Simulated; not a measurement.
# SiGeF (quartet): PBE, r2SCAN, PBE0, B3LYP, CAM-B3LYP over vertical spin and charge gaps and displaced geometries, cc-pVDZ

Aim: run SiGeF (quartet) with these functionals over vertical spin and charge gaps and displaced geometries, and hold them against the top wave-function level at the same points.

Program: an electronic-structure code, Gaussian basis. Level of theory: cc-pVDZ, all electrons in the functionals. These are calculated values, not measurements.

The runs, in order: PBE, r2SCAN, PBE0, B3LYP, CAM-B3LYP, at charge 0, quartet; charge 0, doublet; charge 0, sextet; charge 1, triplet; charge 1, quintet; displaced geometry v1; displaced geometry v2 (not every functional at every point).

31 further runs of the same task are left out: 12 for a known fault of the program, 8 that didn't finish, 11 set aside as unsound or not needed.

### Step 1. What is computed

The geometry is a PBE0/def2-TZVP stationary point (not a proven minimum). No spin-orbit coupling is included. The filled d shell of Ge may be among the frozen orbitals whatever the setting's name suggests; the logs give the count.

3 atoms, charge 0, spin multiplicity 4.

Atoms are counted from 1 here; the program's logs count them from 0.

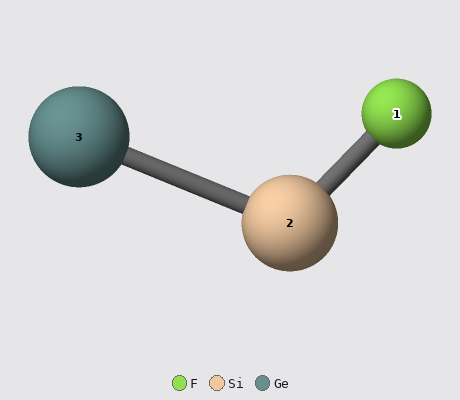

The structure; fluorine green, silicon light orange, germanium teal; atoms are numbered from 1 in the order of the file.

No dispersion term is added. B3LYP takes the VWN-RPA correlation.

The geometry shown and the zero of energy belong to the point charge 0, quartet. The yardstick, UCCSDT(Q), and other wave-function levels (R restricted, U unrestricted, valence and pair active spaces) come from earlier runs.

### Step 2. PBE, charge 0, quartet

in.yaml reads:

```yaml
crystal:
  periodic: [false, false, false]
  atoms:
    - {symbol: F, position_ang: [0.000000, -0.643638, 2.239660]}
    - {symbol: Si, position_ang: [0.000000, 0.614886, 1.236912]}
    - {symbol: Ge, position_ang: [0.000000, -0.069401, -1.064004]}
basis:
  gaussian: {orbitals: cc-pVDZ}
magnetization: {spin_polarized: true, initial_magnetization: 3}
hamiltonian: {xc: {name: PBE}}
output: {orbitals: {seedname: orbitals}}
```

Run with:

```sh
> dft run in.yaml --threads 1 --pin off --events-out ev --progress --plain --max-ram 2393MiB
```

The log of the run, shortened:

```text
Functional definition: PBE
  name "PBE"
  cite "Perdew, Burke & Ernzerhof, Phys. Rev. Lett. 77, 3865 (1996) doi:10.1103/PhysRevLett.77.3865"
  parent pbe
[...]
749 factors; their error is unknown
[...]
mean field -67095.60414000 eV, -2465.7179731109 hartree, gradient 3.9e-5 eV, S^2 3.752241; 3 other end points of the search recorded, 0 dependent functions left out
reference -67095.60417231 eV, -2465.7179742983 hartree; 29, 26 occupied and 30, 33 virtual orbitals, 749 factors
Total energy: -67095.60417231 eV, -2465.7179742983 hartree
```

It took 3.1 s on 1 thread of Arm Neoverse V2, shared host.

From the report: ⟨S²⟩ of the determinant 3.752 (pure quartet: 3.75).

### Step 3. PBE, charge 0, doublet

in.yaml: that of step 2 with these lines changed.

```diff
@@ -8,3 +8,3 @@
   gaussian: {orbitals: cc-pVDZ}
-magnetization: {spin_polarized: true, initial_magnetization: 3}
+magnetization: {spin_polarized: true, initial_magnetization: 1}
 hamiltonian: {xc: {name: PBE}}
```

Launched as before.

The log of the run, shortened:

```text
Functional definition: PBE
  name "PBE"
  cite "Perdew, Burke & Ernzerhof, Phys. Rev. Lett. 77, 3865 (1996) doi:10.1103/PhysRevLett.77.3865"
  parent pbe
[...]
749 factors; their error is unknown
[...]
mean field -67095.52465407 eV, -2465.7150520571 hartree, gradient 3.5e-6 eV, S^2 1.397824; 17 other end points of the search recorded, 0 dependent functions left out
reference -67095.52468412 eV, -2465.7150531615 hartree; 28, 27 occupied and 31, 32 virtual orbitals, 749 factors
Total energy: -67095.52468412 eV, -2465.7150531615 hartree
```

Wall time 21 s (1 thread of Arm Neoverse V2, shared host).

From the report: ⟨S²⟩ of the determinant 1.398 (pure doublet: 0.75). The determinant is far from a pure spin state, so its energy mixes those of several spin states (harmless only where they are near-degenerate, as at dissociation).

From charge 0, quartet: +0.079 eV.

### Step 4. PBE, charge 0, sextet

in.yaml: that of step 3 with these lines changed.

```diff
@@ -8,3 +8,3 @@
   gaussian: {orbitals: cc-pVDZ}
-magnetization: {spin_polarized: true, initial_magnetization: 1}
+magnetization: {spin_polarized: true, initial_magnetization: 5}
 hamiltonian: {xc: {name: PBE}}
```

The command is unchanged.

The log of the run, shortened:

```text
Functional definition: PBE
  name "PBE"
  cite "Perdew, Burke & Ernzerhof, Phys. Rev. Lett. 77, 3865 (1996) doi:10.1103/PhysRevLett.77.3865"
  parent pbe
[...]
749 factors; their error is unknown
[...]
mean field -67091.34034519 eV, -2465.5612815420 hartree, gradient 8.5e-5 eV, S^2 8.751713; 0 other end points of the search recorded, 0 dependent functions left out
reference -67091.34037783 eV, -2465.5612827415 hartree; 30, 25 occupied and 29, 34 virtual orbitals, 749 factors
Total energy: -67091.34037783 eV, -2465.5612827415 hartree
```

Wall time 1.4 s (1 thread of Arm Neoverse V2, shared host).

From the report: ⟨S²⟩ of the determinant 8.752 (pure sextet: 8.75).

From charge 0, quartet: +4.264 eV.

### Step 5. PBE, charge 1, triplet

in.yaml: that of step 4 with these lines changed.

```diff
@@ -8,3 +8,4 @@
   gaussian: {orbitals: cc-pVDZ}
-magnetization: {spin_polarized: true, initial_magnetization: 5}
+total_charge: 1
+magnetization: {spin_polarized: true, initial_magnetization: 2}
 hamiltonian: {xc: {name: PBE}}
```

Same command.

The log of the run, shortened:

```text
Functional definition: PBE
  name "PBE"
  cite "Perdew, Burke & Ernzerhof, Phys. Rev. Lett. 77, 3865 (1996) doi:10.1103/PhysRevLett.77.3865"
  parent pbe
[...]
749 factors; their error is unknown
[...]
mean field -67088.01773421 eV, -2465.4391778406 hartree, gradient 7.3e-5 eV, S^2 2.006323; 6 other end points of the search recorded, 0 dependent functions left out
reference -67088.01776442 eV, -2465.4391789508 hartree; 28, 26 occupied and 31, 33 virtual orbitals, 749 factors
Total energy: -67088.01776442 eV, -2465.4391789508 hartree
```

Wall time 4.4 s (1 thread of Arm Neoverse V2, shared host).

From the report: ⟨S²⟩ of the determinant 2.006 (pure triplet: 2.00).

From charge 0, quartet: +7.586 eV.

### Step 6. PBE, charge 1, quintet

in.yaml: that of step 5 with these lines changed.

```diff
@@ -9,3 +9,3 @@
 total_charge: 1
-magnetization: {spin_polarized: true, initial_magnetization: 2}
+magnetization: {spin_polarized: true, initial_magnetization: 4}
 hamiltonian: {xc: {name: PBE}}
```

The command is unchanged.

The log of the run, shortened:

```text
Functional definition: PBE
  name "PBE"
  cite "Perdew, Burke & Ernzerhof, Phys. Rev. Lett. 77, 3865 (1996) doi:10.1103/PhysRevLett.77.3865"
  parent pbe
[...]
749 factors; their error is unknown
[...]
mean field -67084.89160103 eV, -2465.3242945653 hartree, gradient 3.6e-5 eV, S^2 6.002067; 3 other end points of the search recorded, 0 dependent functions left out
reference -67084.89163418 eV, -2465.3242957833 hartree; 29, 25 occupied and 30, 34 virtual orbitals, 749 factors
Total energy: -67084.89163418 eV, -2465.3242957833 hartree
```

Wall time 2.9 s (1 thread of Arm Neoverse V2, shared host).

From the report: ⟨S²⟩ of the determinant 6.002 (pure quintet: 6.00).

From charge 0, quartet: +10.713 eV.

### Step 7. PBE, displaced geometry v1

in.yaml reads:

```yaml
crystal:
  periodic: [false, false, false]
  atoms:
    - {symbol: F, position_ang: [-0.028400, -0.666042, 2.274898]}
    - {symbol: Si, position_ang: [-0.029233, 0.576339, 1.260997]}
    - {symbol: Ge, position_ang: [0.018731, -0.048638, -1.082532]}
basis:
  gaussian: {orbitals: cc-pVDZ}
magnetization: {spin_polarized: true, initial_magnetization: 3}
hamiltonian: {xc: {name: PBE}}
output: {orbitals: {seedname: orbitals}}
```

The command is unchanged.

The log of the run, shortened:

```text
Functional definition: PBE
  name "PBE"
  cite "Perdew, Burke & Ernzerhof, Phys. Rev. Lett. 77, 3865 (1996) doi:10.1103/PhysRevLett.77.3865"
  parent pbe
[...]
749 factors; their error is unknown
[...]
mean field -67095.59375850 eV, -2465.7175915979 hartree, gradient 3.8e-5 eV, S^2 3.752279; 3 other end points of the search recorded, 0 dependent functions left out
reference -67095.59379111 eV, -2465.7175927964 hartree; 29, 26 occupied and 30, 33 virtual orbitals, 749 factors
Total energy: -67095.59379111 eV, -2465.7175927964 hartree
```

Run time: 3.1 s. Hardware: 1 thread of Arm Neoverse V2, shared host.

From the report: ⟨S²⟩ of the determinant 3.752 (pure quartet: 3.75).

From charge 0, quartet: +0.010 eV.

### Step 8. PBE, displaced geometry v2

in.yaml reads:

```yaml
crystal:
  periodic: [false, false, false]
  atoms:
    - {symbol: F, position_ang: [0.092223, -0.631011, 2.234869]}
    - {symbol: Si, position_ang: [-0.072651, 0.635887, 1.243715]}
    - {symbol: Ge, position_ang: [0.003969, -0.080824, -1.065381]}
basis:
  gaussian: {orbitals: cc-pVDZ}
magnetization: {spin_polarized: true, initial_magnetization: 3}
hamiltonian: {xc: {name: PBE}}
output: {orbitals: {seedname: orbitals}}
```

Launched as before.

The log of the run, shortened:

```text
Functional definition: PBE
  name "PBE"
  cite "Perdew, Burke & Ernzerhof, Phys. Rev. Lett. 77, 3865 (1996) doi:10.1103/PhysRevLett.77.3865"
  parent pbe
[...]
749 factors; their error is unknown
[...]
mean field -67095.62431336 eV, -2465.7187144685 hartree, gradient 4.3e-5 eV, S^2 3.752284; 3 other end points of the search recorded, 0 dependent functions left out
reference -67095.62434567 eV, -2465.7187156558 hartree; 29, 26 occupied and 30, 33 virtual orbitals, 749 factors
Total energy: -67095.62434567 eV, -2465.7187156558 hartree
```

Run time: 3.2 s. Hardware: 1 thread of Arm Neoverse V2, shared host.

From the report: ⟨S²⟩ of the determinant 3.752 (pure quartet: 3.75).

From charge 0, quartet: -0.020 eV.

### Step 9. r2SCAN, charge 0, quartet

in.yaml reads:

```yaml
crystal:
  periodic: [false, false, false]
  atoms:
    - {symbol: F, position_ang: [0.000000, -0.643638, 2.239660]}
    - {symbol: Si, position_ang: [0.000000, 0.614886, 1.236912]}
    - {symbol: Ge, position_ang: [0.000000, -0.069401, -1.064004]}
basis:
  gaussian: {orbitals: cc-pVDZ}
magnetization: {spin_polarized: true, initial_magnetization: 3}
hamiltonian: {xc: {name: r2SCAN}}
```

The command is unchanged.

The log of the run, shortened:

```text
Functional definition: r2SCAN
  name "r2SCAN"
  cite "Furness, Kaplan, Ning, Perdew & Sun, J. Phys. Chem. Lett. 11, 8208 (2020) doi:10.1021/acs.jpclett.0c02405"
  cite "Furness, Kaplan, Ning, Perdew & Sun, J. Phys. Chem. Lett. 11, 9248 (2020) doi:10.1021/acs.jpclett.0c03077"
  parent r2scan
[...]
749 factors; their error is unknown
[...]
mean field -67108.42926457 eV, -2466.1892877457 hartree, gradient 2.8e-5 eV, S^2 3.755972; 3 other end points of the search recorded, 0 dependent functions left out
reference -67108.42927500 eV, -2466.1892881291 hartree; 29, 26 occupied and 30, 33 virtual orbitals, 749 factors
Total energy: -67108.42927500 eV, -2466.1892881291 hartree
```

Run time: 9 s. Hardware: 1 thread of Arm Neoverse V2, shared host.

From the report: ⟨S²⟩ of the determinant 3.756 (pure quartet: 3.75).

### Step 10. r2SCAN, charge 0, doublet

in.yaml: that of step 9 with these lines changed.

```diff
@@ -8,3 +8,3 @@
   gaussian: {orbitals: cc-pVDZ}
-magnetization: {spin_polarized: true, initial_magnetization: 3}
+magnetization: {spin_polarized: true, initial_magnetization: 1}
 hamiltonian: {xc: {name: r2SCAN}}
```

Launched as before.

The log of the run, shortened:

```text
Functional definition: r2SCAN
  name "r2SCAN"
  cite "Furness, Kaplan, Ning, Perdew & Sun, J. Phys. Chem. Lett. 11, 8208 (2020) doi:10.1021/acs.jpclett.0c02405"
  cite "Furness, Kaplan, Ning, Perdew & Sun, J. Phys. Chem. Lett. 11, 9248 (2020) doi:10.1021/acs.jpclett.0c03077"
  parent r2scan
[...]
749 factors; their error is unknown
[...]
mean field -67108.37402759 eV, -2466.1872578243 hartree, gradient 7.3e-6 eV, S^2 1.535438; 14 other end points of the search recorded, 0 dependent functions left out
reference -67108.37403768 eV, -2466.1872581952 hartree; 28, 27 occupied and 31, 32 virtual orbitals, 749 factors
Total energy: -67108.37403768 eV, -2466.1872581952 hartree
```

Wall time 59 s (1 thread of Arm Neoverse V2, shared host).

From the report: ⟨S²⟩ of the determinant 1.535 (pure doublet: 0.75). The determinant is far from a pure spin state, so its energy mixes those of several spin states (harmless only where they are near-degenerate, as at dissociation).

From charge 0, quartet: +0.055 eV.

### Step 11. r2SCAN, charge 0, sextet

in.yaml: that of step 10 with these lines changed.

```diff
@@ -8,3 +8,4 @@
   gaussian: {orbitals: cc-pVDZ}
-magnetization: {spin_polarized: true, initial_magnetization: 1}
+magnetization: {spin_polarized: true, initial_magnetization: 5}
 hamiltonian: {xc: {name: r2SCAN}}
+output: {forces: true}
```

Launched as before.

The log of the run:

```text
Functional definition: r2SCAN
  name "r2SCAN"
  cite "Furness, Kaplan, Ning, Perdew & Sun, J. Phys. Chem. Lett. 11, 8208 (2020) doi:10.1021/acs.jpclett.0c02405"
  cite "Furness, Kaplan, Ning, Perdew & Sun, J. Phys. Chem. Lett. 11, 9248 (2020) doi:10.1021/acs.jpclett.0c03077"
  parent r2scan
  parameter k0 = 0.174
  parameter k1 = 0.065
  parameter a1 = 4.9479
  exchange = r2scan_x(k0 = k0, k1 = k1, a1 = a1)
  correlation = r2scan_c
749 factors; their error is unknown
mean field evaluation 1: about -67103.6152 eV, gradient 1.6e1 eV
mean field evaluation 2: about -67101.2273 eV, gradient 3.1e1 eV
mean field evaluation 4: about -67104.5914 eV, gradient 1.0e0 eV
mean field evaluation 8: about -67104.5882 eV, gradient 7.7e-2 eV
mean field evaluation 16: about -67104.5883 eV, gradient 4.2e-5 eV
mean field -67104.58829002 eV, -2466.0481345347 hartree, gradient 4.2e-5 eV, S^2 8.754017; 0 other end points of the search recorded, 0 dependent functions left out
the calculation of the forces begins
reference -67104.58830077 eV, -2466.0481349297 hartree; 30, 25 occupied and 29, 34 virtual orbitals, 749 factors
Total energy: -67104.58830077 eV, -2466.0481349297 hartree
Atom 0 at     0.000000    -0.643638     2.239660 Å, force     0.000000    -1.476521     1.265405 eV/Å
Atom 1 at     0.000000     0.614886     1.236912 Å, force     0.000000     1.449732    -1.191868 eV/Å
Atom 2 at     0.000000    -0.069401    -1.064004 Å, force     0.000000     0.026789    -0.073537 eV/Å
Dipole moment:     0.000000     0.235382    -0.071366 e Å
```

Wall time 4.8 s (1 thread of Arm Neoverse V2, shared host).

From the report: ⟨S²⟩ of the determinant 8.754 (pure sextet: 8.75).

From charge 0, quartet: +3.841 eV.

### Step 12. r2SCAN, charge 1, triplet

in.yaml: that of step 11 with these lines changed.

```diff
@@ -8,4 +8,4 @@
   gaussian: {orbitals: cc-pVDZ}
-magnetization: {spin_polarized: true, initial_magnetization: 5}
+total_charge: 1
+magnetization: {spin_polarized: true, initial_magnetization: 2}
 hamiltonian: {xc: {name: r2SCAN}}
-output: {forces: true}
```

Same command.

The log of the run, shortened:

```text
Functional definition: r2SCAN
  name "r2SCAN"
  cite "Furness, Kaplan, Ning, Perdew & Sun, J. Phys. Chem. Lett. 11, 8208 (2020) doi:10.1021/acs.jpclett.0c02405"
  cite "Furness, Kaplan, Ning, Perdew & Sun, J. Phys. Chem. Lett. 11, 9248 (2020) doi:10.1021/acs.jpclett.0c03077"
  parent r2scan
[...]
749 factors; their error is unknown
[...]
mean field -67100.65242445 eV, -2465.9034941426 hartree, gradient 4.3e-5 eV, S^2 2.026600; 8 other end points of the search recorded, 0 dependent functions left out
reference -67100.65243501 eV, -2465.9034945307 hartree; 28, 26 occupied and 31, 33 virtual orbitals, 749 factors
Total energy: -67100.65243501 eV, -2465.9034945307 hartree
```

Wall time 13 s (1 thread of Arm Neoverse V2, shared host).

From the report: ⟨S²⟩ of the determinant 2.027 (pure triplet: 2.00).

From charge 0, quartet: +7.777 eV.

### Step 13. r2SCAN, charge 1, quintet

in.yaml: that of step 12 with these lines changed.

```diff
@@ -9,3 +9,3 @@
 total_charge: 1
-magnetization: {spin_polarized: true, initial_magnetization: 2}
+magnetization: {spin_polarized: true, initial_magnetization: 4}
 hamiltonian: {xc: {name: r2SCAN}}
```

Launched as before.

The log of the run, shortened:

```text
Functional definition: r2SCAN
  name "r2SCAN"
  cite "Furness, Kaplan, Ning, Perdew & Sun, J. Phys. Chem. Lett. 11, 8208 (2020) doi:10.1021/acs.jpclett.0c02405"
  cite "Furness, Kaplan, Ning, Perdew & Sun, J. Phys. Chem. Lett. 11, 9248 (2020) doi:10.1021/acs.jpclett.0c03077"
  parent r2scan
[...]
749 factors; their error is unknown
[...]
mean field -67097.86017800 eV, -2465.8008809784 hartree, gradient 7.3e-5 eV, S^2 6.004397; 3 other end points of the search recorded, 0 dependent functions left out
reference -67097.86018922 eV, -2465.8008813905 hartree; 29, 25 occupied and 30, 34 virtual orbitals, 749 factors
Total energy: -67097.86018922 eV, -2465.8008813905 hartree
```

Wall time 9.5 s (1 thread of Arm Neoverse V2, shared host).

From the report: ⟨S²⟩ of the determinant 6.004 (pure quintet: 6.00).

From charge 0, quartet: +10.569 eV.

[end of part 1 of 3]
